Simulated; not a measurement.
## Run report: HBr, geometry relaxation

- system: HBr
- method: RKS PBE0-D4/def2-TZVP

Figures and captions count atoms from 1; the log counts them from 0 in places.

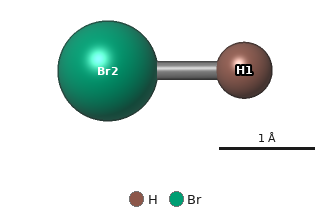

*The starting structure (ball-and-stick view, seen on its broad side; atoms are numbered from 1 in the order of the input).*

Bond lengths as drawn: Br–H 1.44 Å.

Summary

| quantity | value |
| --- | --- |
| outcome | converged |
| total energy | −70054.5783 eV |
| mean-field energy | −70054.5728 eV |
| dispersion energy | −0.0055 eV |
| SCF solution under orbital rotations | stable |
| largest force (length of the vector) at the end | 0.001 eV/Å |
| dipole moment | 0.95 D |
| hardware | 8 threads of Arm Neoverse V1, 23 GiB of memory available, shared host |
| wall time | 0.65 s (CPU time 3.1 s) |
| peak memory | 0.48 GiB |

Input file
```yaml
crystal:
  periodic: [false, false, false]
  atoms:
    - {symbol: H, position_ang: [0.985198, 1.451771, -0.185789]}
    - {symbol: Br, position_ang: [2.005500, 2.285476, -0.758661]}
basis:
  gaussian: {orbitals: def2-TZVP}
hamiltonian: {xc: pbe0, dispersion: d4}
relax: {f_tol: 0.005, max_steps: 200}
```

Launch command:
```bash
dft run in.yaml --threads 8 --pin off --events-out ev --progress --plain --max-ram 19148MiB
```

What the program printed
```
Functional definition: PBE0
  name "PBE0"
  cite "Adamo & Barone, J. Chem. Phys. 110, 6158 (1999) doi:10.1063/1.478522"
  cite "Perdew, Burke & Ernzerhof, Phys. Rev. Lett. 77, 3865 (1996) doi:10.1103/PhysRevLett.77.3865"
  parent pbe
  parameter a = 0.25
  parameter kappa = 0.804
  parameter beta = 0.06672455060314922
  exchange = (1 - a)*pbe_x(kappa = kappa, mu = beta*pi^2/3) + a*exact_x
  correlation = pbe_c(beta = beta)
457 factors; their error is unknown
mean field evaluation 1: about -70054.0251 eV, gradient 6.5e0 eV
mean field evaluation 2: about -70054.0898 eV, gradient 3.7e0 eV
mean field evaluation 4: about -70054.1291 eV, gradient 6.9e-2 eV
mean field evaluation 8: about -70054.5694 eV, gradient 3.3e-3 eV
mean field -70054.56944784 eV, -2574.4579425156 hartree, gradient 2.5e-5 eV, S^2 0.000000; 0 other end points of the search recorded, 0 dependent functions left out
the calculation of the forces begins
reference -70054.56946514 eV, -2574.4579431512 hartree; 18, 18 occupied and 36, 36 virtual orbitals, 457 factors
relax step   1: F+E_penalty+E_count = -70054.57497253 eV  Δ(F+E_penalty+E_count) = +0.000e0 eV  max|allowed force component| = 2.878e-1 eV/Å  Δτ_max = 0.0000 Å  (23 SCF iters, accepted)
these checks for a lower state are left out or cut short: starts, cluster_reference, orbital_swaps, neighbouring_geometries, increment
457 factors; their error is unknown
mean field evaluation 16: about -70054.1321 eV, gradient 7.1e-4 eV
mean field -70054.57269183 eV, -2574.4580617298 hartree, gradient 9.2e-6 eV, S^2 0.000000; 0 other end points of the search recorded, 0 dependent functions left out
the calculation of the forces begins
reference -70054.57270911 eV, -2574.4580623648 hartree; 18, 18 occupied and 36, 36 virtual orbitals, 457 factors
relax step   2: F+E_penalty+E_count = -70054.57821202 eV  Δ(F+E_penalty+E_count) = -3.239e-3 eV  max|allowed force component| = 4.826e-2 eV/Å  Δτ_max = 0.0068 Å  (28 SCF iters, accepted)
these checks for a lower state are left out or cut short: starts, cluster_reference, orbital_swaps, neighbouring_geometries, increment
457 factors; their error is unknown
mean field -70054.57278215 eV, -2574.4580650492 hartree, gradient 9.1e-6 eV, S^2 0.000000; 0 other end points of the search recorded, 0 dependent functions left out
the calculation of the forces begins
reference -70054.57279943 eV, -2574.4580656841 hartree; 18, 18 occupied and 36, 36 virtual orbitals, 457 factors
relax step   3: F+E_penalty+E_count = -70054.57830146 eV  Δ(F+E_penalty+E_count) = -8.944e-5 eV  max|allowed force component| = 6.603e-4 eV/Å  Δτ_max = 0.0013 Å  (29 SCF iters, accepted)
457 factors; their error is unknown
mean field evaluation 32: about -70054.1322 eV, gradient 1.2e-4 eV
```

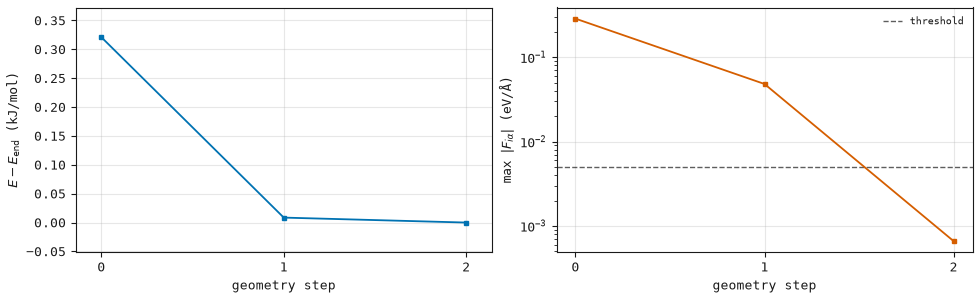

*Progress of the relaxation, step by step (the first geometry is step 0 here and step 1 in the log).*

The largest moves after the best rigid fit, 0.008 Å, are those of H1 and Br2. Largest moves by element: Br 0.008 Å, H 0.008 Å. Distances before and after: H1–Br2 1.437 → 1.421 Å. After 2 geometry steps the energy has fallen by 0.32 kJ/mol. Largest force component: 0.29 eV/Å at the start, 0.00066 eV/Å at the end. (Atoms are counted from 1 in the order of the input.)

```
mean field -70054.57278215 eV, -2574.4580650492 hartree, gradient 9.1e-6 eV, S^2 0.000000; 1 other end points of the search recorded, 0 dependent functions left out
the calculation of the forces begins
reference -70054.57279943 eV, -2574.4580656841 hartree; 18, 18 occupied and 36, 36 virtual orbitals, 457 factors
Total energy: -70054.57831874 eV, -2574.4582685150 hartree
Atom 0 at     0.990965     1.456483    -0.189027 Å, force    -0.000660    -0.000540     0.000371 eV/Å
Atom 1 at     1.999733     2.280764    -0.755423 Å, force     0.000660     0.000540    -0.000371 eV/Å
Dipole moment:    -0.140846    -0.115088     0.079081 e Å
```

Trajectory as extended XYZ (Å, eV, eV/Å), 3 frames, from step=1 to step=3
```
2
Properties=species:S:1:pos:R:3:forces:R:3 step=1 energy=-70054.57497
H     0.9852    1.4518   -0.1858    0.2878   0.2352  -0.1616
Br    2.0055    2.2855   -0.7587   -0.2878  -0.2352   0.1616
2
Properties=species:S:1:pos:R:3:forces:R:3 step=2 energy=-70054.57821
H     0.9900    1.4557   -0.1885    0.0483   0.0394  -0.0271
Br    2.0007    2.2815   -0.7560   -0.0483  -0.0394   0.0271
2
Properties=species:S:1:pos:R:3:forces:R:3 step=3 energy=-70054.57830
H     0.9910    1.4565   -0.1890   -0.0007  -0.0005   0.0004
Br    1.9997    2.2808   -0.7554    0.0007   0.0005  -0.0004
```
